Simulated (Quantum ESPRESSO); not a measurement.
# Monolayer T-MgBr2: surface electronic structure, part 2 of 7

How far below the vacuum do the levels of monolayer T-MgBr2 lie, and where along the normal do they sit?

Quantum ESPRESSO 7.5; DFT, PBEsol, plane waves, ultrasoft GBRV pseudopotentials, scalar-relativistic.

So far. Step 2 (The crystal that the slab is cut from): At this level the gap is 4.12 eV on the k-mesh of the self-consistent run, which can miss the band edges.

**3. Relaxing the atoms**

System of this step: MgBr2. The cell holds 3 atoms: 2 Br and 1 Mg. Cell: a = 3.810 Å, b = 3.810 Å, c = 18.130 Å, α = 90.0°, β = 90.0°, γ = 120.0°. It derives from MgBr2. How the cell was made: sheets cut from a layered crystal; 1 sheet. Regions: L1, 1 atom (1 Br); L2, 1 atom (1 Mg); L3, 1 atom (1 Br). Vacuum lies along c.

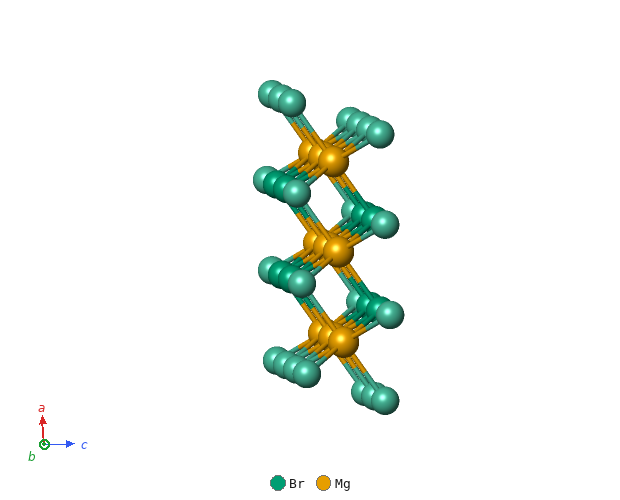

The cell of this step (bromine teal, magnesium orange). 2×2×1 cells are drawn. Some periodic images of atoms are drawn too.

The cut or typed positions aren't at rest, and spectra shift with geometry, so the relaxation comes first. A dispersion term is on.

Input file relax.in:

```
&control
  calculation = 'vc-relax'
  prefix = 'pes'
  outdir = './tmp'
  pseudo_dir = './pp'
  tprnfor = .true.
  nstep = 45
  forc_conv_thr = 0.00117
/
&system
  ibrav = 0
  nat = 3
  ntyp = 2
  ecutwfc = 40.0
  ecutrho = 200.0
  occupations = 'smearing'
  nbnd = 20
  smearing = 'fd'
  degauss = 0.00147
  vdw_corr = 'dft-d3'
  dftd3_version = 4
/
&electrons
  conv_thr = 3e-09
  mixing_beta = 0.3
  electron_maxstep = 120
  mixing_mode = 'local-TF'
/
&ions
/
&cell
  cell_dofree = '2Dxy'
/
ATOMIC_SPECIES
Br 79.9040 br_pbesol_v1.4.uspp.F.UPF
Mg 24.3050 mg_pbesol_v1.4.uspp.F.UPF
CELL_PARAMETERS angstrom
 3.810000000 0.000000000 0.000000000
 -1.905000000 3.299556788 0.000000000
 0.000000000 0.000000000 18.130000000
ATOMIC_POSITIONS crystal
Br 0.333333333 0.666666667 0.586321015
Mg 0.000000000 0.000000000 0.500000000
Br 0.666666667 0.333333333 0.413678985
K_POINTS automatic
6 6 1 0 0 0
```

Command:

```bash
$ OMP_NUM_THREADS=1 mpirun -n 8 pw.x -nk 4 -in relax.in > relax.out
```

The program printed:

```text
[banner, memory and clock lines left out]
Program PWSCF v.7.5 starts

          URL

     Message from routine setup:
     using ibrav=0 with symmetry is DISCOURAGED, use correct ibrav instead

     bravais-lattice index     =            0
     lattice parameter (alat)  =       7.1999  a.u.
     unit-cell volume          =    1538.0661 (a.u.)^3
     number of atoms/cell      =            3
     number of atomic types    =            2
     number of electrons       =        24.00
     number of Kohn-Sham states=           20
     kinetic-energy cutoff     =      40.0000  Ry
     charge density cutoff     =     200.0000  Ry
     scf convergence threshold =      3.0E-09
     mixing beta               =       0.3000
     number of iterations used =            8  local-TF  mixing
     energy convergence thresh.=      1.0E-04
     force convergence thresh. =      1.2E-03
     press convergence thresh. =      5.0E-01
     Exchange-correlation= SLA  PW   PSX  PSC
                           (   1   4  10   8   0   0   0)
     nstep                     =           45

     celldm(1)=   7.199857  celldm(2)=   0.000000  celldm(3)=   0.000000
     celldm(4)=   0.000000  celldm(5)=   0.000000  celldm(6)=   0.000000

     crystal axes: (cart. coord. in units of alat)
               a(1) = (   1.000000   0.000000   0.000000 )
               a(2) = (  -0.500000   0.866025   0.000000 )
               a(3) = (   0.000000   0.000000   4.758530 )

     reciprocal axes: (cart. coord. in units 2 pi/alat)
               b(1) = (  1.000000  0.577350 -0.000000 )
               b(2) = (  0.000000  1.154701  0.000000 )
               b(3) = (  0.000000 -0.000000  0.210149 )

     PseudoPot. # 1 for Br read from file:
     ./pp/br_pbesol_v1.4.uspp.F.UPF
     Pseudo is Ultrasoft + core correction, Zval =  7.0
     Generated by new atomic code, or converted to UPF format
     Using radial grid of  879 points,  6 beta functions with:
                l(1) =   0
                l(2) =   0
                l(3) =   1
                l(4) =   1
                l(5) =   2
                l(6) =   2
     Q(r) pseudized with  8 coefficients,  rinner =    1.200   1.200   1.200
                                                       1.200   1.200

     PseudoPot. # 2 for Mg read from file:
     ./pp/mg_pbesol_v1.4.uspp.F.UPF
     Pseudo is Ultrasoft, Zval = 10.0
     Generated by new atomic code, or converted to UPF format
     Using radial grid of  821 points,  7 beta functions with:
                l(1) =   0
                l(2) =   0
                l(3) =   0
                l(4) =   1
                l(5) =   1
                l(6) =   2
                l(7) =   2
     Q(r) pseudized with  8 coefficients,  rinner =    1.200   1.200   1.200
                                                       1.200   1.200

     atomic species   valence    mass     pseudopotential
     Br                7.00    79.90400     Br( 1.00)
     Mg               10.00    24.30500     Mg( 1.00)

     12 Sym. Ops., with inversion, found

   Cartesian axes

     site n.     atom                  positions (alat units)
         1        Br     tau(   1) = (  -0.0000000   0.5773503   2.7900262  )
         2        Mg     tau(   2) = (   0.0000000   0.0000000   2.3792651  )
         3        Br     tau(   3) = (   0.5000000   0.2886751   1.9685039  )

     DFT-D3 Dispersion Correction (3-body terms):
       Reference C6 values for interpolation:

         atom   Coordination number   C6
         Mg         0.000          1366.75
         Mg         0.963           902.54
         Mg         1.950           351.12
         Br         0.000           334.26
         Br         0.997           338.48

       Values used:

         atom   Coordination number  R0_AB[au]  C6      C8
         Br         3.206            3.181    338.47  21401.43
         Mg         6.446            3.292    351.12  31436.69
         Br         3.206            3.181    338.47  21401.43

         Molecular C6 ( Ry / a.u.^6 ) =      3020.53

     number of k points=     7  Fermi-Dirac smearing, width (Ry)=  0.0015
                       cart. coord. in units 2pi/alat
        k(    1) = (   0.0000000   0.0000000   0.0000000), wk =   0.0555556
        k(    2) = (   0.0000000   0.1924501   0.0000000), wk =   0.3333333
        k(    3) = (   0.0000000   0.3849002   0.0000000), wk =   0.3333333
        k(    4) = (   0.0000000  -0.5773503   0.0000000), wk =   0.1666667
        k(    5) = (   0.1666667   0.2886751   0.0000000), wk =   0.3333333
        k(    6) = (   0.1666667   0.4811252   0.0000000), wk =   0.6666667
        k(    7) = (   0.3333333   0.5773503   0.0000000), wk =   0.1111111

     Dense  grid:    73403 G-vectors     FFT dimensions: (  36,  36, 160)

     Smooth grid:    52667 G-vectors     FFT dimensions: (  30,  30, 144)

     Initial potential from superposition of free atoms

     starting charge      23.6997, renormalised to      24.0000

     negative rho (up, down):  4.376E-04 0.000E+00
     Starting wfcs are   13 randomized atomic wfcs +    7 random wfcs

     per-process dynamical memory:    43.9 Mb

     Self-consistent Calculation

     iteration #  1     ecut=    40.00 Ry     beta= 0.30
     Davidson diagonalization with overlap
     ethr =  1.00E-02,  avg # of iterations =  9.4

     Threshold (ethr) on eigenvalues was too large:
     Diagonalizing with lowered threshold

     Davidson diagonalization with overlap
     ethr =  3.15E-04,  avg # of iterations =  9.9

     negative rho (up, down):  3.332E-04 0.000E+00

     total energy              =    -206.52716888 Ry
     estimated scf accuracy    <       0.07402950 Ry

     iteration #  2     ecut=    40.00 Ry     beta= 0.30
     Davidson diagonalization with overlap
     ethr =  3.08E-04,  avg # of iterations =  1.3

     negative rho (up, down):  2.218E-04 0.000E+00

     total energy              =    -206.49605914 Ry
     estimated scf accuracy    <       0.05051715 Ry

     iteration #  3     ecut=    40.00 Ry     beta= 0.30
     Davidson diagonalization with overlap
     ethr =  2.10E-04,  avg # of iterations =  2.0

     negative rho (up, down):  1.704E-05 0.000E+00

     total energy              =    -206.50256422 Ry
     estimated scf accuracy    <       0.00363807 Ry

     iteration #  4     ecut=    40.00 Ry     beta= 0.30
     Davidson diagonalization with overlap
     ethr =  1.52E-05,  avg # of iterations = 12.4

     negative rho (up, down):  8.469E-06 0.000E+00

     total energy              =    -206.50330631 Ry
     estimated scf accuracy    <       0.00089002 Ry

[...]
l(6) =   2
                l(7) =   2
     Q(r) pseudized with  8 coefficients,  rinner =    1.200   1.200   1.200
                                                       1.200   1.200

     atomic species   valence    mass     pseudopotential
     Br                7.00    79.90400     Br( 1.00)
     Mg               10.00    24.30500     Mg( 1.00)

     12 Sym. Ops., with inversion, found

   Cartesian axes

     site n.     atom                  positions (alat units)
         1        Br     tau(   1) = (  -0.0000000   0.5729820   2.7753568  )
         2        Mg     tau(   2) = (  -0.0000000   0.0000000   2.3792651  )
         3        Br     tau(   3) = (   0.4962170   0.2864910   1.9831734  )

     DFT-D3 Dispersion Correction (3-body terms):
       Reference C6 values for interpolation:

         atom   Coordination number   C6
         Mg         0.000          1366.75
         Mg         0.963           902.54
         Mg         1.950           351.12
         Br         0.000           334.26
         Br         0.997           338.48

       Values used:

         atom   Coordination number  R0_AB[au]  C6      C8
         Br         3.316            3.181    338.47  21401.43
         Mg         6.606            3.292    351.12  31436.69
         Br         3.316            3.181    338.47  21401.43

         Molecular C6 ( Ry / a.u.^6 ) =      3020.53

     number of k points=     7  Fermi-Dirac smearing, width (Ry)=  0.0015
                       cart. coord. in units 2pi/alat
        k(    1) = (   0.0000000   0.0000000   0.0000000), wk =   0.0555556
        k(    2) = (  -0.0000000   0.1939173   0.0000000), wk =   0.3333333
        k(    3) = (  -0.0000000   0.3878345   0.0000000), wk =   0.3333333
        k(    4) = (   0.0000000  -0.5817518   0.0000000), wk =   0.1666667
        k(    5) = (   0.1679373   0.2908759   0.0000000), wk =   0.3333333
        k(    6) = (   0.1679373   0.4847932   0.0000000), wk =   0.6666667
        k(    7) = (   0.3358746   0.5817518   0.0000000), wk =   0.1111111

     Dense  grid:    72245 G-vectors     FFT dimensions: (  36,  36, 160)

     Smooth grid:    51815 G-vectors     FFT dimensions: (  30,  30, 144)

     Initial potential from superposition of free atoms

     starting charge      23.6997, renormalised to      24.0000

[...]
Starting wfcs are   13 randomized atomic wfcs +    7 random wfcs

     per-process dynamical memory:    69.0 Mb

     Self-consistent Calculation

[...]
c_bands:  2 eigenvalues not converged
[...]
total energy              =    -206.50545246 Ry
[...]
iteration # 11     ecut=    40.00 Ry     beta= 0.30
     Davidson diagonalization with overlap
     ethr =  1.61E-09,  avg # of iterations =  2.0

[...]
total energy              =    -206.50545248 Ry
     estimated scf accuracy    <       0.00000003 Ry

     iteration # 12     ecut=    40.00 Ry     beta= 0.30
     Davidson diagonalization with overlap
     ethr =  1.11E-10,  avg # of iterations =  4.6

[...]
total energy              =    -206.50545258 Ry
     estimated scf accuracy    <       0.00000003 Ry

     iteration # 13     ecut=    40.00 Ry     beta= 0.30
     Davidson diagonalization with overlap
     ethr =  1.11E-10,  avg # of iterations =  1.7

     negative rho (up, down):  8.497E-05 0.000E+00

     total energy              =    -206.50545257 Ry
     estimated scf accuracy    <       0.00000002 Ry

     iteration # 14     ecut=    40.00 Ry     beta= 0.30
     Davidson diagonalization with overlap
     ethr =  8.39E-11,  avg # of iterations =  1.0

     negative rho (up, down):  8.384E-05 0.000E+00

     total energy              =    -206.50545257 Ry
     estimated scf accuracy    <          5.2E-09 Ry

     iteration # 15     ecut=    40.00 Ry     beta= 0.30
     Davidson diagonalization with overlap
     ethr =  2.15E-11,  avg # of iterations =  2.0

     negative rho (up, down):  8.137E-05 0.000E+00

     total energy              =    -206.50545256 Ry
     estimated scf accuracy    <          2.0E-09 Ry

     iteration # 16     ecut=    40.00 Ry     beta= 0.30
     Davidson diagonalization with overlap
     ethr =  8.28E-12,  avg # of iterations =  5.0

     negative rho (up, down):  8.072E-05 0.000E+00

     total energy              =    -206.50545256 Ry
     estimated scf accuracy    <          8.2E-11 Ry

     iteration # 17     ecut=    40.00 Ry     beta= 0.30
     Davidson diagonalization with overlap
     ethr =  3.41E-13,  avg # of iterations =  7.4

     negative rho (up, down):  8.043E-05 0.000E+00

     total energy              =    -206.50545256 Ry
     estimated scf accuracy    <          5.0E-11 Ry

     iteration # 18     ecut=    40.00 Ry     beta= 0.30
     Davidson diagonalization with overlap
     ethr =  2.10E-13,  avg # of iterations =  1.0

     negative rho (up, down):  7.983E-05 0.000E+00

     End of self-consistent calculation

          k = 0.0000 0.0000 0.0000 (  6483 PWs)   bands (ev):

[...]
4.2181   5.1756   5.1756   5.3019

          k =-0.0000 0.1939 0.0000 (  6459 PWs)   bands (ev):

[...]
4.1880   4.8737   5.2033   5.6438

          k =-0.0000 0.3878 0.0000 (  6460 PWs)   bands (ev):

[...]
4.7858   5.4152   5.6560   5.8940

          k = 0.0000-0.5818 0.0000 (  6496 PWs)   bands (ev):

   -77.6193 -44.5805 -44.5777 -44.5758 -16.9466 -16.8038  -7.3567  -6.7928
    -5.1575  -4.9813  -4.5288  -4.3080   1.6112   2.8553   3.3060   4.7096
     5.8055   6.1811   6.3309   6.6603

          k = 0.1679 0.2909 0.0000 (  6443 PWs)   bands (ev):

   -77.6194 -44.5789 -44.5775 -44.5761 -17.2385 -16.8743  -6.7385  -5.9544
    -5.4720  -4.6468  -4.5055  -4.2272   2.7312   3.5074   3.5525   4.4648
     4.5175   4.9815   5.2116   5.6545

          k = 0.1679 0.4848 0.0000 (  6481 PWs)   bands (ev):

   -77.6193 -44.5800 -44.5781 -44.5759 -16.9609 -16.7919  -7.0910  -6.5594
    -5.6306  -5.1896  -4.7002  -4.3732   2.3524   3.5933   4.0207   4.6900
     5.3852   5.6565   6.2588   6.4671

          k = 0.3359 0.5818 0.0000 (  6525 PWs)   bands (ev):

   -77.6193 -44.5794 -44.5794 -44.5758 -16.8142 -16.8142  -6.8661  -6.3469
    -6.3469  -5.7222  -4.5792  -4.5792   2.5865   4.1895   4.1895   5.7787
     6.2107   6.2107   6.3316   6.6347

     the Fermi energy is    -1.0784 ev

!    total energy              =    -206.50545256 Ry
     estimated scf accuracy    <          3.3E-11 Ry
     smearing contrib. (-TS)   =       0.00000000 Ry
     internal energy E=F+TS    =    -206.50545256 Ry

     The total energy is F=E-TS. E is the sum of the following terms:
     one-electron contribution =    -646.12799798 Ry
     hartree contribution      =     321.27372747 Ry
     xc contribution           =     -56.08290476 Ry
     ewald contribution        =     174.46492086 Ry
     DFT-D3 Dispersion         =      -0.03319816 Ry

     convergence has been achieved in  18 iterations

     negative rho (up, down):  7.983E-05 0.000E+00

     Forces acting on atoms (cartesian axes, Ry/au):

     atom    1 type  1   force =     0.00000000    0.00000000    0.00038559
     atom    2 type  2   force =     0.00000000    0.00000000    0.00000000
     atom    3 type  1   force =    -0.00000000    0.00000000   -0.00038559

     Total force =     0.000545     Total SCF correction =     0.000011

     Computing stress (Cartesian axis) and pressure

     negative rho (up, down):  7.983E-05 0.000E+00
          total   stress  (Ry/bohr**3)                   (kbar)     P=       -0.19
  -0.00000239  -0.00000000   0.00000000           -0.35       -0.00        0.00
  -0.00000000  -0.00000239   0.00000000           -0.00       -0.35        0.00
   0.00000000   0.00000000   0.00000098            0.00        0.00        0.14

     XML data file, charge density, pseudopotentials, collected wavefunctions

                                        0.00s GPU  (     946 calls)
```

Elapsed: 49 s, on 8 MPI ranks of Arm Neoverse V2, shared host.

Step by step:

```
step  energy less that of the first step (eV)  largest force (eV/Å)  volume (Å³)
   1                                   0.0000                0.3724       227.92
   2                                  -0.0069                0.3239       227.47
   3                                  -0.0133                0.2689       226.97
   4                                  -0.0209                0.1840       226.21
   5                                  -0.0270                0.0504       225.03
   6                                  -0.0276                0.0100       224.48
   7                                  -0.0275                0.0099       224.48
```

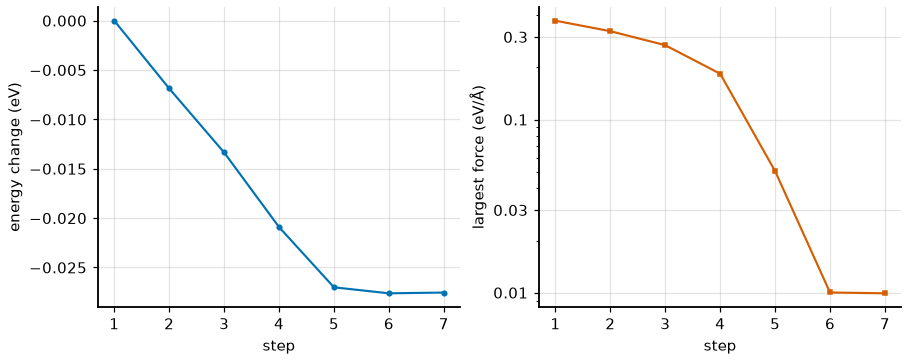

Energy and largest force along the relaxation.

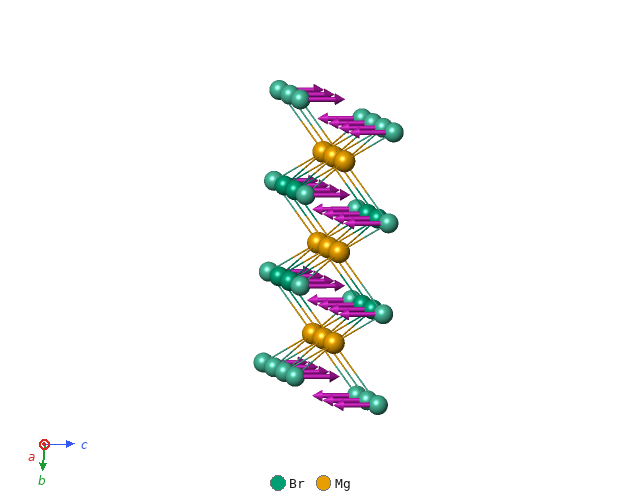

Displacements in the relaxation, exaggerated, measured against the changing cell; the longest in the cell stands for 0.06 Å. 2×2×1 cells are drawn. Some periodic images of atoms are drawn too.

```
cell as run  before  after  change
      a (Å)   3.810  3.781  -0.8 %
      b (Å)   3.810  3.781  -0.8 %
```

The atoms that moved most (Å, along periodic axes as changes of fractional coordinates times the final cell, across vacuum about the mean position):

```
atom     dx     dy      dz  length
 Br1  0.000  0.000  -0.056   0.056
 Br3  0.000  0.000   0.056   0.056
```

Final coordinates:

```xyz
3
Lattice="3.7812 0.0000 0.0000 -1.8906 3.2746 0.0000 0.0000 0.0000 18.1300" Properties=species:S:1:pos:R:3
Br    0.0000    2.1831   10.5741
Mg    0.0000    0.0000    9.0650
Br    1.8906    1.0915    7.5559
```

This step gave:

- free energy: -2809.6498 eV
- Fermi energy: -1.078 eV
- pressure: -0.019 GPa
- gap on the k-mesh: 4.870 eV

The relaxation ends with a largest force of 0.0099 eV/Å.

(Part 2 of 7 ends here.)

[Logs are printed without paths, hosts, clocks, repeated set-up lines and the standing remarks that a program may print on its own settings, such as how far it seeks lower states.]

[Hosts, paths, dates, database ids (printed as entryN), source tags and the programs' standing remarks are cut or masked in the printed files.]

[Maps of the electrostatic potential energy from the unnamed code leave out the sawtooth potential of an applied field or a dipole correction, so their vacuum need not be flat; work functions include it.]
